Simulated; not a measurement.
# Mo(CO)6 (C6MoO6): trial inputs and their diagnosis

3 inputs were typed for Mo(CO)6 (C6MoO6). Each is run as it stands; the log then has to tell whether the result can be used.

Method: the settings change from run to run; program: unnamed code, Gaussian basis.

2 further runs of the same task are left out: 2 set aside as unsound or not needed.

## 1. The relaxed structure

The geometry comes from an earlier relaxation with PBE-D4/def2-SVP; it is a stationary point, not always the lowest conformer. Mo takes a core potential in def2 sets; no spin-orbit term is included.

13 atoms, charge 0, spin multiplicity 1.

Atoms are counted from 1 here; the program's logs count them from 0.

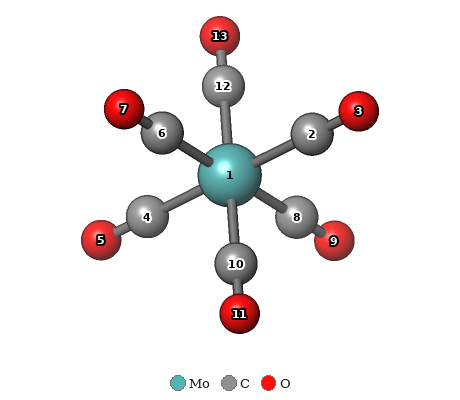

The geometry (molybdenum teal, carbon grey, oxygen red); atoms are numbered from 1 in the order of the file.

As a file:

```
Mo    0.00089    0.00023    0.00074
C    -0.01226   -0.00031    2.05754
O    -0.02405    0.00187    3.21462
C     0.00778    0.00762   -2.05581
O     0.00928    0.01542   -3.21294
C     2.05775    0.00586    0.00576
O     3.21490    0.00537    0.00363
C    -2.05556   -0.01317   -0.01211
O    -3.21264   -0.02378   -0.02221
C    -0.00750    2.05691    0.00683
O    -0.01211    3.21404    0.01173
C     0.01264   -2.05647    0.00010
O     0.02088   -3.21359    0.00211
```

## 2. Try 1

The input, in.yaml:

```yaml
crystal:
  periodic: [false, false, false]
  atoms:
    - {symbol: Mo, position_ang: [0.000892, 0.000230, 0.000736]}
    - {symbol: C, position_ang: [-0.012264, -0.000311, 2.057538]}
    - {symbol: O, position_ang: [-0.024045, 0.001874, 3.214624]}
    - {symbol: C, position_ang: [0.007780, 0.007619, -2.055808]}
    - {symbol: O, position_ang: [0.009276, 0.015424, -3.212945]}
    - {symbol: C, position_ang: [2.057754, 0.005863, 0.005759]}
    - {symbol: O, position_ang: [3.214902, 0.005373, 0.003627]}
    - {symbol: C, position_ang: [-2.055563, -0.013167, -0.012111]}
    - {symbol: O, position_ang: [-3.212635, -0.023778, -0.022208]}
    - {symbol: C, position_ang: [-0.007498, 2.056908, 0.006829]}
    - {symbol: O, position_ang: [-0.012111, 3.214042, 0.011728]}
    - {symbol: C, position_ang: [0.012641, -2.056473, 0.000103]}
    - {symbol: O, position_ang: [0.020880, -3.213593, 0.002108]}
basis:
  gaussian: {orbitals: def2-mTZVPP, fitting: {mean_field: cc-pVTZ-jkfit}}
total_charge: 1
magnetization: {spin_polarized: true, initial_magnetization: 1}
hamiltonian: {xc: {name: HSE06}, dispersion: d4}
output: {forces: true}
```

Command:

```console
$ dft run in.yaml --threads 4 --pin off --events-out ev --progress --plain --max-ram 9574MiB
```

The log of the run:

```text
Functional definition: HSE06
  name "HSE06"
  cite "Heyd, Scuseria & Ernzerhof, J. Chem. Phys. 118, 8207 (2003) doi:10.1063/1.1564060"
  cite "Krukau, Vydrov, Izmaylov & Scuseria, J. Chem. Phys. 125, 224106 (2006) doi:10.1063/1.2404663"
  cite "Heyd & Scuseria, J. Chem. Phys. 120, 7274 (2004) doi:10.1063/1.1668634"
  cite "Ernzerhof & Perdew, J. Chem. Phys. 109, 3313 (1998) doi:10.1063/1.476928"
  cite "Perdew, Burke & Ernzerhof, Phys. Rev. Lett. 77, 3865 (1996) doi:10.1103/PhysRevLett.77.3865"
  parent pbe
  parameter a = 0.25
  parameter omega = 0.11/bohr
  # The whole range is PBE's own exchange, as in plane waves. The composition of these papers is wPBEh.
  exchange = pbe_x - a*pbe_x_sr(omega) + a*exact_x_sr(omega)
  correlation = pbe_c
Error: <dir> the basis set cc-pVTZ-JKFIT has no functions for Mo
```

Wall time 0.15 s (4 threads of Arm Neoverse V1, shared host).

Diagnosis: The program refused the input. The fitting set named has no entry for an element of this molecule. Cure: leave the fitting key out, or name a set that covers all elements and suits the basis. The input also asks for charge 1 and multiplicity 2, not those of the species named; set them back first.

## 3. Try 2

The input, in.yaml:

```yaml
crystal:
  periodic: [false, false, false]
  atoms:
    - {symbol: Mo, position_ang: [0.000892, 0.000230, 0.000736]}
    - {symbol: C, position_ang: [-0.012264, -0.000311, 2.057538]}
    - {symbol: O, position_ang: [-0.024045, 0.001874, 3.214624]}
    - {symbol: C, position_ang: [0.007780, 0.007619, -2.055808]}
    - {symbol: O, position_ang: [0.009276, 0.015424, -3.212945]}
    - {symbol: C, position_ang: [2.057754, 0.005863, 0.005759]}
    - {symbol: O, position_ang: [3.214902, 0.005373, 0.003627]}
    - {symbol: C, position_ang: [-2.055563, -0.013167, -0.012111]}
    - {symbol: O, position_ang: [-3.212635, -0.023778, -0.022208]}
    - {symbol: C, position_ang: [-0.007498, 2.056908, 0.006829]}
    - {symbol: O, position_ang: [-0.012111, 3.214042, 0.011728]}
    - {symbol: C, position_ang: [0.012641, -2.056473, 0.000103]}
    - {symbol: O, position_ang: [0.020880, -3.213593, 0.002108]}
basis:
  gaussian: {orbitals: x2c-TZVPPall, final_grid: {core_spheres: 1, valence_spheres: 1, degree: 5}}
hamiltonian: {xc: {name: PBE}}
scf: {lower_state_search: off}
```

Launched as before.

The log of the run, cut to the lines that bear on the results:

```text
Functional definition: PBE
  name "PBE"
  cite "Perdew, Burke & Ernzerhof, Phys. Rev. Lett. 77, 3865 (1996) doi:10.1103/PhysRevLett.77.3865"
  parent pbe
[...]
2517 factors; their error is unknown
[...]
a density is far from that of the atoms, so the factors are made again for it
3301 factors; integrals over basis functions are off by at most 9.9e-4 eV
mean field -128682.37594278 eV, -4728.9900918499 hartree, gradient 2.7e-6 eV, S^2 0.000000; 0 other end points of the search recorded, 0 dependent functions left out
reference -128682.37634186 eV, -4728.9901065159 hartree; 63, 63 occupied and 388, 388 virtual orbitals, 3301 factors
Total energy: -128682.37634186 eV, -4728.9901065159 hartree
Relativity: scalar
Checks for a lower state left out: stability, starts, cluster_reference, orbital_swaps, neighbouring_geometries, increment
```

Run time: 40 s. Hardware: 4 threads of Arm Neoverse V1, shared host; peak memory 2.8 GiB.

What is wrong: It ended without an error, which proves nothing about the input. The integration grid is far too coarse. Its energy carries the error of the grid. Fix: drop final_grid and take the default grid.

## 4. Try 3

The input, in.yaml:

```yaml
crystal:
  periodic: [false, false, false]
  atoms:
    - {symbol: Mo, position_ang: [-0.355084, -0.041586, -0.294658]}
    - {symbol: C, position_ang: [0.502758, -0.400227, 3.743224]}
    - {symbol: O, position_ang: [-0.186278, 0.447866, 7.517485]}
    - {symbol: C, position_ang: [-0.071132, -0.313560, -4.256706]}
    - {symbol: O, position_ang: [0.226717, 0.417358, -6.822067]}
    - {symbol: C, position_ang: [4.238960, -0.308005, 0.206670]}
    - {symbol: O, position_ang: [7.579638, -0.235250, -0.070660]}
    - {symbol: C, position_ang: [-4.542980, 0.153438, -0.119274]}
    - {symbol: O, position_ang: [-6.880234, -0.390230, -0.360864]}
    - {symbol: C, position_ang: [-0.256658, 4.100389, 0.211010]}
    - {symbol: O, position_ang: [-0.000081, 6.893971, -0.241826]}
    - {symbol: C, position_ang: [-0.359588, -4.794881, 0.519768]}
    - {symbol: O, position_ang: [0.141486, -6.782505, -0.309981]}
basis:
  gaussian: {orbitals: def2-mTZVP}
hamiltonian: {xc: {name: BLYP}, dispersion: d4}
scf: {omitted_lower_state_checks: [starts]}
```

The command is unchanged.

The log of the run, cut to the lines that bear on the results:

```text
Functional definition: BLYP
  name "BLYP"
  cite "Becke, Phys. Rev. A 38, 3098 (1988) doi:10.1103/PhysRevA.38.3098"
  cite "Lee, Yang & Parr, Phys. Rev. B 37, 785 (1988) doi:10.1103/PhysRevB.37.785"
[...]
2311 factors; their error is unknown
[...]
mean field -20283.77612762 eV, -745.4150238529 hartree, gradient 3.0e-6 eV, S^2 0.000000; 0 other end points of the search recorded, 0 dependent functions left out
reference -20283.77711151 eV, -745.4150600100 hartree; 49, 49 occupied and 242, 242 virtual orbitals, 2311 factors
Total energy: -20284.12428204 eV, -745.4278182917 hartree
Checks for a lower state left out: starts
```

Wall time 53 s (4 threads of Arm Neoverse V1, shared host); peak memory 0.73 GiB.

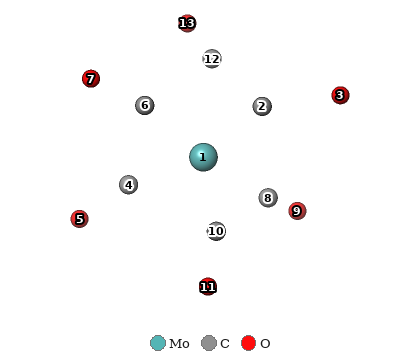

The geometry of this input.

**Diagnosis.** The run converged, but a converged run isn't a right one. The geometry is stretched to more than twice its size. The shortest distance is 2.21 Å (C12–O13), against 1.16 Å in the relaxed molecule. Its coordinates are also moved off the relaxed structure. Its energy is no property of the relaxed molecule. Fix: use the relaxed coordinates.

## 5. Summary

```csv
try,level,ended,cause,time
1,HSE06/def2-mTZVPP,refused,the fitting set named has no entry for an element of this molecule,0.15 s
2,PBE/x2c-TZVPPall,converged,the integration grid is far too coarse,40 s
3,BLYP/def2-mTZVP,converged,the geometry is stretched to more than twice its size,53 s
```

**Reading.** 1 refused, 2 converged. A refusal costs next to no computing time. The dangerous case is the input that converges on a wrong geometry, charge, spin, basis or grid: often only a look at the input shows it.
